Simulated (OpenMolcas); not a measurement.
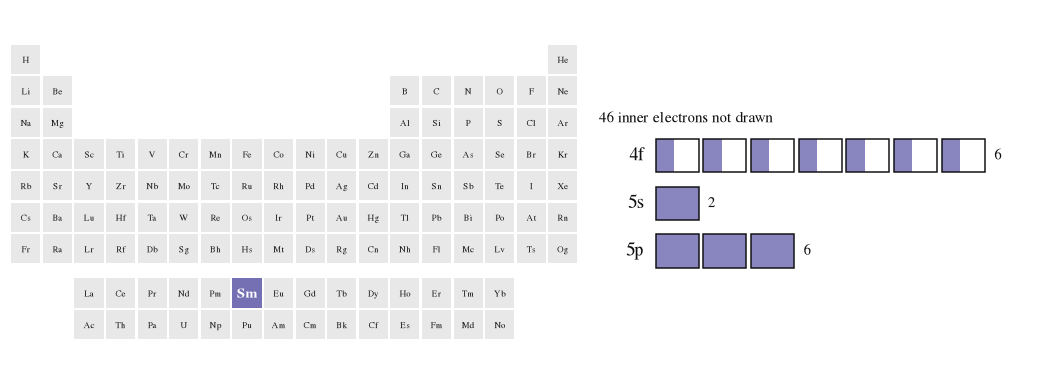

**Figure 1.** Left, the place of samarium in the periodic table; right, the outer shells of the leading configuration of the lowest level: a box for each of the 2l + 1 orbitals, shaded by the share of the shell that is filled, with the electron count at the right.

## Run report: Sm²⁺, multiconfigurational calculation (part 1 of 2)

Sm²⁺, among 6 point charges of −1 e at 2.52 Å, tetragonal octahedron (D4h), axial distortion 0.89, whose field is part of the energies. Computed at this level: state-averaged CASSCF, active space 6 electrons in the shell 4f, basis ANO-RCC-VDZP, DKH2 scalar Hamiltonian, spin-orbit coupling by RASSI with atomic mean-field integrals (OpenMolcas).

**The input**
```
&GATEWAY
Coord
1

Sm 0.0 0.0 0.0
Basis=ANO-RCC-VDZP
Group=XYZ
NoMove
AngMom=0.0 0.0 0.0
AMFI
XField
3 Angstrom 0
2.520000 0.000000 0.000000 -1.000000
0.000000 2.520000 0.000000 -1.000000
0.000000 0.000000 2.242800 -1.000000
&SEWARD
&RASSCF
FileOrb=start.orb
Symmetry=1
Spin=7
nActEl=6 0 0
Inactive=15 12
Ras2=0 7
CIRoot=7 7 1
SDav=7
CIMx=300
Iter=120 100
PrWF=0.3
OrbListing=Nothing
MaxOrb=0
>>> COPY $Project.JobIph JOB001
&RASSCF
FileOrb=start.orb
Symmetry=1
Spin=5
nActEl=6 0 0
Inactive=15 12
Ras2=0 7
CIRoot=140 140 1
SDav=140
CIMx=300
Iter=120 100
PrWF=0.3
OrbListing=Nothing
MaxOrb=0
CIOnly
>>> COPY $Project.JobIph JOB002
&RASSCF
FileOrb=start.orb
Symmetry=1
Spin=3
nActEl=6 0 0
Inactive=15 12
Ras2=0 7
CIRoot=162 162 1
SDav=588
CIMx=300
Iter=120 100
PrWF=0.3
OrbListing=Nothing
MaxOrb=0
CIOnly
>>> COPY $Project.JobIph JOB003
&RASSCF
FileOrb=start.orb
Symmetry=1
Spin=1
nActEl=6 0 0
Inactive=15 12
Ras2=0 7
CIRoot=162 162 1
SDav=490
CIMx=300
Iter=120 100
PrWF=0.3
OrbListing=Nothing
MaxOrb=0
CIOnly
>>> COPY $Project.JobIph JOB004
&RASSI
NrOfJobIphs=3 7 86 76
1 2 3 4 5 6 7
1 2 3 4 5 6 7 8 9 10 11 12 13 14 15 16 17 18 19 20 21 22 23 24 25 26 27
28 29 30 31 32 33 34 35 36 37 38 39 40 41 42 43 44 45 46 47 48 49 50 51
52 53 54 55 56 57 58 59 60 61 62 63 64 65 66 67 68 69 70 71 72 73 74 75
76 77 78 79 80 81 82 83 84 85 86
1 2 3 4 5 6 7 8 9 10 11 12 13 14 15 16 17 18 19 20 21 22 23 24 25 26 27
28 29 30 31 32 33 34 35 36 37 38 39 40 41 42 43 44 45 46 47 48 49 50 51
52 53 54 55 56 57 58 59 60 61 62 63 64 65 66 67 68 69 70 71 72 73 74 75
76
IphNames
JOB001
JOB002
JOB003
EJob
SpinOrbit
DIPRint=1.0
SOCoupling=1000.0
Subsets=2
Property=9
'ANGMOM' 1 'ANGMOM' 2 'ANGMOM' 3 'MLTPL  1' 1 'MLTPL  1' 2 'MLTPL  1' 3
'AMFI' 1 'AMFI' 2 'AMFI' 3
SOProperty=3
'ANGMOM' 1 'ANGMOM' 2 'ANGMOM' 3
```

The file start.orb holds starting orbitals from an earlier step. A driver script formed the levels outside the program, from RASSI's spin-orbit matrix and the active-space energies, averaged over the components of each term or state.

Run as:
```bash
OMP_NUM_THREADS=1 MOLCAS_MEM=2252 MOLCAS_PROJECT=a pymolcas a.inp > a.log  # once for each step of the input, in one work folder
```

**Output (extracts)**
```
--- SEWARD ---
Basis set label: SM.ANO-RCC...7S6P4D2F1G.

      Electronic valence basis set:
      ------------------
      Associated Effective Charge  62.000000 au
      Associated Actual Charge     62.000000 au
      Nuclear Model: Point charge

      Shell  nPrim  nBasis  Cartesian Spherical Contaminant
         s      25       7        X
         p      22       6        X
         d      15       4                 X
         f      11       2                 X
         g       4       1                 X
                  Relativistic Douglas-Kroll-Hess integrals:
                    - DKH order of Hamiltonian: 2
                    - DKH order of Properties : 0
                  Atomic mean-field integrals
--- RASSCF ---
Wave function specifications:
      -----------------------------

      Number of closed shell electrons          54
      Number of electrons in active shells       6
      Max number of holes in RAS1 space          0
      Max nr of electrons in RAS3 space          0
      Number of inactive orbitals               27
      Number of active orbitals                  7
      Number of secondary orbitals              34
      Spin quantum number                      3.0
      State symmetry                             1
Orbital specifications:
      -----------------------

      Symmetry species                           1   2
                                                ag  au
      Frozen orbitals                            0   0
      Inactive orbitals                         15  12
      Active orbitals                            0   7
      RAS1 orbitals                              0   0
      RAS2 orbitals                              0   7
      RAS3 orbitals                              0   0
      Secondary orbitals                        21  13
      Deleted orbitals                           0   0
      Number of basis functions                 36  32
      Number of CSFs                             7
      Number of root(s) required                 7
      Iter CI   SX   CI       RASSCF       Energy    max ROT     max BLB   max BLB  Level Ln srch  Step   QN
          iter iter root      energy       change     param      element    value   shift minimum  type update
 Nr of preliminary CI iterations:   1
      Total energies have been shifted. Add               -10000.00 au
        1   1   10    0  -420.49675962    0.00E+00   2.68E-02   11  24 2  5.83E-02*  0.57   0.00    SX    NO
        2   1    9    0  -420.50211627   -5.36E-03* -1.56E-02    7  23 2  3.80E-02*  0.48   0.00    SX    NO
        3   1    9    0  -420.50369822   -1.58E-03* -1.08E-02   11  24 1  2.39E-02*  0.54   0.00    SX    NO
        4   1    8    0  -420.50442045   -7.22E-04* -6.86E-03   10  23 1 -1.64E-02*  0.50   0.00    SX    NO
        5   1    8    0  -420.50471014   -2.90E-04* -2.73E-03   11  24 1  1.09E-02*  0.53   0.60    LS   YES
        6   1    7    0  -420.50495439   -2.44E-04* -5.14E-04   12  22 2  1.35E-03*  0.51   1.02    QN   YES
        7   1    7    0  -420.50495691   -2.52E-06* -3.48E-04   12  22 2  6.39E-04*  0.51   1.68    LS   YES
        8   1    6    0  -420.50495741   -4.93E-07* -5.01E-05   12  22 2  1.58E-04*  0.51   1.00    QN   YES
        9   1    5    0  -420.50495745   -4.30E-08* -1.12E-05   12  29 2 -3.79E-05   0.51   1.11    QN   YES
       10   1    4    0  -420.50495745   -1.43E-09  -2.88E-06   12  29 2 -8.39E-06   0.51   1.23    QN   YES
      Convergence after 10 iterations
       11   1    4    0  -420.50495745   -9.64E-11  -2.88E-06   10  20 2 -1.28E-06   0.51   1.23    QN   YES
      Natural orbitals and occupation numbers for root  1
      sym 2:   1.000000   1.000000   1.000000   0.000000   1.000000   1.000000   1.000000
      Natural orbitals and occupation numbers for root  2
      sym 2:   1.000000   1.000000  -0.000000   1.000000   1.000000   1.000000   1.000000
      Natural orbitals and occupation numbers for root  3
      sym 2:   1.000000   1.000000   1.000000   0.000000   1.000000   1.000000   1.000000
::    RASSCF root number  1 Total energy: -10420.50760279
::    RASSCF root number  2 Total energy: -10420.50619736
::    RASSCF root number  3 Total energy: -10420.50619736
::    RASSCF root number  4 Total energy: -10420.50434992
::    RASSCF root number  5 Total energy: -10420.50347616
::    RASSCF root number  6 Total energy: -10420.50347616
::    RASSCF root number  7 Total energy: -10420.50340241
--- RASSCF ---
Wave function specifications:
      -----------------------------

      Number of closed shell electrons          54
      Number of electrons in active shells       6
      Max number of holes in RAS1 space          0
      Max nr of electrons in RAS3 space          0
      Number of inactive orbitals               27
      Number of active orbitals                  7
      Number of secondary orbitals              34
      Spin quantum number                      2.0
      State symmetry                             1
Orbital specifications:
      -----------------------

      Symmetry species                           1   2
                                                ag  au
      Frozen orbitals                            0   0
      Inactive orbitals                         15  12
      Active orbitals                            0   7
      RAS1 orbitals                              0   0
      RAS2 orbitals                              0   7
      RAS3 orbitals                              0   0
      Secondary orbitals                        21  13
      Deleted orbitals                           0   0
      Number of basis functions                 36  32
      Number of CSFs                           140
      Number of root(s) required               140
      Iter CI   SX   CI       RASSCF       Energy    max ROT     max BLB   max BLB  Level Ln srch  Step   QN
          iter iter root      energy       change     param      element    value   shift minimum  type update
 Nr of preliminary CI iterations:   1
        1   1    0    0-10420.30477580    0.00E+00   0.00E+00   14  27 2 -1.80E-02*  0.00   0.00    SX    NO
      Natural orbitals and occupation numbers for root  1
      sym 2:   0.908123   0.899911   0.760771   0.910555   0.765064   0.919644   0.835933
      Natural orbitals and occupation numbers for root  2
      sym 2:   0.919644   0.899911   0.835933   0.765064   0.910555   0.760771   0.908123
      Natural orbitals and occupation numbers for root  3
      sym 2:   0.954919   0.833910   0.763278   0.824251   0.834362   0.834362   0.954919
::    RASSCF root number  1 Total energy: -10420.40673353
::    RASSCF root number  2 Total energy: -10420.40673353
::    RASSCF root number  3 Total energy: -10420.40637146
::    RASSCF root number  4 Total energy: -10420.40616492
::    RASSCF root number  5 Total energy: -10420.40577603
::    RASSCF root number  6 Total energy: -10420.39308334
::    RASSCF root number  7 Total energy: -10420.39308334
::    RASSCF root number  8 Total energy: -10420.39307238
::    RASSCF root number  9 Total energy: -10420.39302820
::    RASSCF root number 10 Total energy: -10420.39280594
::    RASSCF root number 11 Total energy: -10420.39258719
::    RASSCF root number 12 Total energy: -10420.39247515
::    RASSCF root number 13 Total energy: -10420.39247515
::    RASSCF root number 14 Total energy: -10420.39196395
::    RASSCF root number 15 Total energy: -10420.39196395
::    RASSCF root number 16 Total energy: -10420.39173380
::    RASSCF root number 17 Total energy: -10420.39083225
::    RASSCF root number 18 Total energy: -10420.39082564
::    RASSCF root number 19 Total energy: -10420.39071527
::    RASSCF root number 20 Total energy: -10420.39056211
::    RASSCF root number 21 Total energy: -10420.39056211
::    RASSCF root number 22 Total energy: -10420.39044405
::    RASSCF root number 23 Total energy: -10420.38776719
::    RASSCF root number 24 Total energy: -10420.38755673
::    RASSCF root number 25 Total energy: -10420.38755673
::    RASSCF root number 26 Total energy: -10420.38708322
::    RASSCF root number 27 Total energy: -10420.38647965
::    RASSCF root number 28 Total energy: -10420.38624604
::    RASSCF root number 29 Total energy: -10420.38622182
::    RASSCF root number 30 Total energy: -10420.38587019
--- RASSCF ---
Wave function specifications:
      -----------------------------

      Number of closed shell electrons          54
      Number of electrons in active shells       6
      Max number of holes in RAS1 space          0
      Max nr of electrons in RAS3 space          0
      Number of inactive orbitals               27
      Number of active orbitals                  7
      Number of secondary orbitals              34
      Spin quantum number                      1.0
      State symmetry                             1
Orbital specifications:
      -----------------------

      Symmetry species                           1   2
                                                ag  au
      Frozen orbitals                            0   0
      Inactive orbitals                         15  12
      Active orbitals                            0   7
      RAS1 orbitals                              0   0
      RAS2 orbitals                              0   7
      RAS3 orbitals                              0   0
      Secondary orbitals                        21  13
      Deleted orbitals                           0   0
      Number of basis functions                 36  32
      Number of CSFs                           588
      Number of root(s) required               162
      Iter CI   SX   CI       RASSCF       Energy    max ROT     max BLB   max BLB  Level Ln srch  Step   QN
          iter iter root      energy       change     param      element    value   shift minimum  type update
 Nr of preliminary CI iterations:   1
        1   1    0    0-10420.29855235    0.00E+00   0.00E+00   14  27 2 -2.00E-02*  0.00   0.00    SX    NO
      Natural orbitals and occupation numbers for root  1
      sym 2:   0.875051   0.868908   0.812843   0.857929   0.848918   0.853799   0.882552
      Natural orbitals and occupation numbers for root  2
      sym 2:   0.882552   0.857929   0.875051   0.812843   0.848918   0.868908   0.853799
      Natural orbitals and occupation numbers for root  3
      sym 2:   0.883133   0.856074   0.871567   0.804595   0.850749   0.850749   0.883133
::    RASSCF root number  1 Total energy: -10420.32296480
::    RASSCF root number  2 Total energy: -10420.32296480
::    RASSCF root number  3 Total energy: -10420.32290031
::    RASSCF root number  4 Total energy: -10420.31928804
::    RASSCF root number  5 Total energy: -10420.31928804
::    RASSCF root number  6 Total energy: -10420.31897898
::    RASSCF root number  7 Total energy: -10420.31897897
::    RASSCF root number  8 Total energy: -10420.31854409
::    RASSCF root number  9 Total energy: -10420.31854409
::    RASSCF root number 10 Total energy: -10420.31808661
::    RASSCF root number 11 Total energy: -10420.31808629
::    RASSCF root number 12 Total energy: -10420.31764752
::    RASSCF root number 13 Total energy: -10420.31764752
::    RASSCF root number 14 Total energy: -10420.31741552
::    RASSCF root number 15 Total energy: -10420.31740849
::    RASSCF root number 16 Total energy: -10420.31738774
::    RASSCF root number 17 Total energy: -10420.31738774
::    RASSCF root number 18 Total energy: -10420.31733569
::    RASSCF root number 19 Total energy: -10420.31718647
::    RASSCF root number 20 Total energy: -10420.31718018
::    RASSCF root number 21 Total energy: -10420.31715694
::    RASSCF root number 22 Total energy: -10420.31715694
::    RASSCF root number 23 Total energy: -10420.31710444
::    RASSCF root number 24 Total energy: -10420.31708273
::    RASSCF root number 25 Total energy: -10420.31708273
::    RASSCF root number 26 Total energy: -10420.31706722
::    RASSCF root number 27 Total energy: -10420.31448388
::    RASSCF root number 28 Total energy: -10420.31444355
::    RASSCF root number 29 Total energy: -10420.31442706
::    RASSCF root number 30 Total energy: -10420.31442706
--- RASSCF ---
Wave function specifications:
      -----------------------------

      Number of closed shell electrons          54
      Number of electrons in active shells       6
      Max number of holes in RAS1 space          0
      Max nr of electrons in RAS3 space          0
      Number of inactive orbitals               27
      Number of active orbitals                  7
      Number of secondary orbitals              34
      Spin quantum number                      0.0
      State symmetry                             1
Orbital specifications:
      -----------------------

      Symmetry species                           1   2
                                                ag  au
      Frozen orbitals                            0   0
      Inactive orbitals                         15  12
      Active orbitals                            0   7
      RAS1 orbitals                              0   0
      RAS2 orbitals                              0   7
      RAS3 orbitals                              0   0
      Secondary orbitals                        21  13
      Deleted orbitals                           0   0
      Number of basis functions                 36  32
      Number of CSFs                           490
      Number of root(s) required               162
      Iter CI   SX   CI       RASSCF       Energy    max ROT     max BLB   max BLB  Level Ln srch  Step   QN
          iter iter root      energy       change     param      element    value   shift minimum  type update
 Nr of preliminary CI iterations:   1
        1   1    0    0-10420.25139291    0.00E+00   0.00E+00   14  27 2 -2.40E-02*  0.00   0.00    SX    NO
      Natural orbitals and occupation numbers for root  1
      sym 2:   0.879199   0.852492   0.816822   0.879199   0.852224   0.867841   0.852224
      Natural orbitals and occupation numbers for root  2
      sym 2:   0.977838   0.994528   1.005476   0.000128   1.022096   0.977838   1.022096
      Natural orbitals and occupation numbers for root  3
      sym 2:   0.977838   0.994528   1.005476   0.000128   1.022096   0.977838   1.022096
::    RASSCF root number  1 Total energy: -10420.28518390
::    RASSCF root number  2 Total energy: -10420.28371587
::    RASSCF root number  3 Total energy: -10420.28371587
::    RASSCF root number  4 Total energy: -10420.28216743
::    RASSCF root number  5 Total energy: -10420.28216743
::    RASSCF root number  6 Total energy: -10420.28130258
::    RASSCF root number  7 Total energy: -10420.28130236
::    RASSCF root number  8 Total energy: -10420.28110760
::    RASSCF root number  9 Total energy: -10420.28110167
::    RASSCF root number 10 Total energy: -10420.28110167
::    RASSCF root number 11 Total energy: -10420.28109506
::    RASSCF root number 12 Total energy: -10420.28083643
::    RASSCF root number 13 Total energy: -10420.28083643
::    RASSCF root number 14 Total energy: -10420.28071976
::    RASSCF root number 15 Total energy: -10420.28071170
::    RASSCF root number 16 Total energy: -10420.28070479
::    RASSCF root number 17 Total energy: -10420.28070479
::    RASSCF root number 18 Total energy: -10420.28063304
::    RASSCF root number 19 Total energy: -10420.28055819
::    RASSCF root number 20 Total energy: -10420.28051813
::    RASSCF root number 21 Total energy: -10420.28051813
::    RASSCF root number 22 Total energy: -10420.28050527
::    RASSCF root number 23 Total energy: -10420.28007288
::    RASSCF root number 24 Total energy: -10420.28007246
::    RASSCF root number 25 Total energy: -10420.28007246
::    RASSCF root number 26 Total energy: -10420.28007218
::    RASSCF root number 27 Total energy: -10420.27661902
::    RASSCF root number 28 Total energy: -10420.27661892
::    RASSCF root number 29 Total energy: -10420.27645640
::    RASSCF root number 30 Total energy: -10420.27645640
```

(Continued in part 2.) Outcome of the run: converged.

Time and hardware: the OpenMolcas run behind this took 1.7 min of wall time on one thread of Arm Neoverse V1. The host was shared with other jobs.
